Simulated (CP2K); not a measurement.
# OCS (carbonyl sulfide): PM3

Aim: the vertical ionisation energy of OCS (carbonyl sulfide) at PM3, from 2 runs. 

The calculation is run with CP2K 2026.2.

12 further runs of the same task are left out: 10 that didn't finish, 2 set aside as unsound or not needed.

**The experiment to reproduce.**

From NIST CCCBDB, for the gas: dipole moment 0.71 D.

The runs below are set against these values where they give the same quantity.

### 1 The molecule

OCS: 3 atoms, total charge 0, spin state singlet. SMILES: `O=C=S`. The coordinates come from a PBE0-D4/def2-TZVP relaxation.

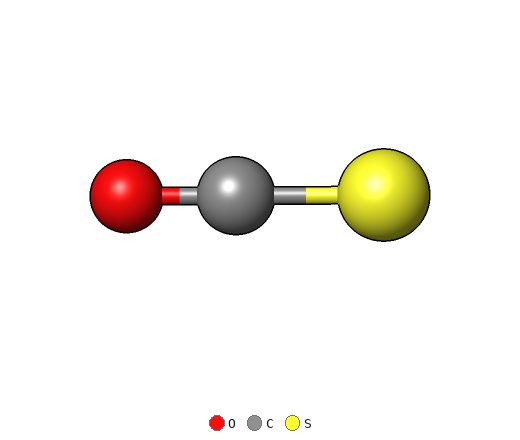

Viewed from a chosen angle; oxygen red, carbon grey, sulfur yellow.

### 2 A single-point energy at PM3

The input, job.inp:

```
&FORCE_EVAL
 METHOD QUICKSTEP
 &DFT
  CHARGE 0
  MULTIPLICITY 1
  # Quickstep
  &QS
   METHOD PM3
   EPS_DEFAULT 1.0E-10
   &SE
    &COULOMB
     CUTOFF [angstrom] 50
     RC_RANGE [angstrom] 0
    &END COULOMB
    &EXCHANGE
     CUTOFF [angstrom] 50
     RC_RANGE [angstrom] 0
    &END EXCHANGE
   &END SE
  &END QS
  &POISSON
   PERIODIC NONE
   POISSON_SOLVER ANALYTIC
  &END POISSON
  &SCF
   SCF_GUESS ATOMIC
   EPS_SCF 1.0E-07
   MAX_SCF 80
   &DIAGONALIZATION
    ALGORITHM STANDARD
   &END DIAGONALIZATION
   &MIXING
    METHOD DIRECT_P_MIXING
    ALPHA 0.4
   &END MIXING
  &END SCF
  &PRINT
   &MOMENTS
    PERIODIC F
    REFERENCE COM
    MAX_MOMENT 1
   &END MOMENTS
   &MO ON
    ENERGIES T
    OCCUPATION_NUMBERS T
    NDIGITS 6
    &EACH
     QS_SCF 0
    &END EACH
    ADD_LAST NUMERIC
   &END MO
   &HIRSHFELD OFF
   &END HIRSHFELD
  &END PRINT
 &END DFT
 &SUBSYS
  # vacuum box
  &CELL
   ABC [angstrom] 9.9 9.4 9.2
   PERIODIC NONE
  &END CELL
  &COORD
   UNIT bohr
   O      1.7423086     1.2933475     1.1001041
   C      0.1828121     0.1356823     0.1154245
   S     -1.9251018    -1.4290298    -1.2155285
  &END COORD
  &TOPOLOGY
   &CENTER_COORDINATES
   &END CENTER_COORDINATES
  &END TOPOLOGY
 &END SUBSYS
&END FORCE_EVAL
&GLOBAL
 PROJECT job
 RUN_TYPE ENERGY
 PRINT_LEVEL MEDIUM
&END GLOBAL
```

Command:

```bash
OMP_NUM_THREADS=1 cp2k.psmp job.inp > job.out
```

What it wrote:

```text
CP2K| version string:                                       CP2K version 2026.2
[...]
 GLOBAL| Method name                                                        CP2K
[...]
 GLOBAL| Run type                                                         ENERGY
[...]
                             - Atoms:                                          3
[...]
                             - Spherical basis functions:                     12
[...]
 Number of electrons:                                                         16
[...]
     1 P_Mix/Diag. 0.40E+00    0.0     0.55481532       -18.8300225629 -1.88E+01
[...]
    16 DIIS/Diag.  0.21E-07    0.0     0.00000002       -21.9711882299 -4.97E-14
  *** SCF run converged in    16 steps ***
  Core-core repulsion energy [eV]:                            576.09250515973076
  Core Hamiltonian energy [eV]:                              -950.08198533871700
  Two-electron integral energy [eV]:                         -447.75391306107753
  Electronic energy [eV]:                                   -1173.95894186925580
  Total energy [eV]:                                         -597.86643670952503
  Atomic reference energy [eV]:                               596.89845295946691
  Heat of formation [kcal/mol]:                               -22.32223733730448
[...]
 SE_DIPOLE| Moment [Debye]         -0.69787341      -0.51801642      -0.44064202
 SE_DIPOLE| Derivative [a.u.]       0.00000000       0.00000000       0.00000000
 ENERGY| Total FORCE_EVAL ( QS ) energy [hartree]            -21.971188229939120
[...]
```

It took 0.2 s on 1 thread of Arm Neoverse V2, shared host.

### 3 The doublet cation, same level

The input, molecule.inp:

```
&global
    project_name molecule
    run_type ENERGY
    print_level MEDIUM
&end global

&force_eval
    method QUICKSTEP
    &dft
        charge 1
        multiplicity 2
        spin_polarized T
        &qs
            method PM3
            eps_default 1.0E-10
            &se
                &coulomb
                    cutoff [angstrom] 50
                    rc_range [angstrom] 0
                &end coulomb
                &exchange
                    cutoff [angstrom] 50
                    rc_range [angstrom] 0
                &end exchange
            &end se
        &end qs
        &poisson
            periodic NONE
            poisson_solver ANALYTIC
        &end poisson
        &scf
            scf_guess ATOMIC
            eps_scf 1.0E-07
            max_scf 80
            &diagonalization
                algorithm STANDARD
            &end diagonalization
            &mixing
                method DIRECT_P_MIXING
                alpha 0.4
            &end mixing
        &end scf
        &print
            &moments
                periodic F
                reference COM
                max_moment 1
            &end moments
            &mo ON
                energies T
                occupation_numbers T
                ndigits 6
                &each
                    qs_scf 0
                &end each
                add_last NUMERIC
            &end mo
            &hirshfeld OFF
            &end hirshfeld
        &end print
    &end dft
    &subsys
        &cell
            abc 9.9 9.4 9.2
            periodic NONE
        &end cell
        &coord
            UNIT bohr
            O      1.7423086     1.2933475     1.1001041
            C      0.1828121     0.1356823     0.1154245
            S     -1.9251018    -1.4290298    -1.2155285
        &end coord
        &topology
            &center_coordinates
            &end center_coordinates
        &end topology
    &end subsys
&end force_eval
```

Command:

```bash
OMP_NUM_THREADS=1 cp2k.psmp -i molecule.inp -o molecule.out
```

What it wrote:

```text
CP2K| version string:                                       CP2K version 2026.2
[...]
 GLOBAL| Method name                                                        CP2K
[...]
 GLOBAL| Run type                                                         ENERGY
[...]
                             - Atoms:                                          3
[...]
                             - Spherical basis functions:                     12
[...]
 Number of electrons:                                                          8
[...]
     1 P_Mix/Diag. 0.40E+00    0.0     0.60599275       -18.2628908792 -1.83E+01
[...]
    36 DIIS/Diag.  0.78E-07    0.0     0.00000009       -21.5933573173 -9.95E-14
  *** SCF run converged in    36 steps ***
  Core-core repulsion energy [eV]:                            576.09250515973076
  Core Hamiltonian energy [eV]:                              -897.29221443286781
  Two-electron integral energy [eV]:                         -532.77085088153945
  Electronic energy [eV]:                                   -1163.67763987363764
  Total energy [eV]:                                         -587.58513471390677
  Atomic reference energy [eV]:                               596.89845295946691
  Heat of formation [kcal/mol]:                               214.77023789164124
[...]
 SE_DIPOLE| Moment [Debye]          0.35163384       0.26104392       0.22202515
 SE_DIPOLE| Derivative [a.u.]       0.00000000       0.00000000       0.00000000
 ENERGY| Total FORCE_EVAL ( QS ) energy [hartree]            -21.593357317339610
[...]
```

Wall time 0.24 s (1 thread of Arm Neoverse V2, shared host).

### 4 Summary of results

At PM3:

```
                                          quantity           value
                         singlet OCS: total energy    -21.97119 Eh
                        singlet OCS: dipole moment          0.97 D
                          singlet OCS: HOMO energy       -10.54 eV
                    singlet OCS: heat of formation  -22.3 kcal/mol
                      doublet cation: total energy    -21.59336 Eh
doublet cation: HOMO energy (highest over α and β)       -16.71 eV
                 doublet cation: heat of formation  214.8 kcal/mol
vertical ionisation energy (to the doublet cation)       10.281 eV
```

What this shows: The vertical ionisation energy comes to 10.28 eV (992 kJ/mol). The measured dipole moment is 0.71 D (NIST CCCBDB); the computed value is 0.26 D (37 %) too high.
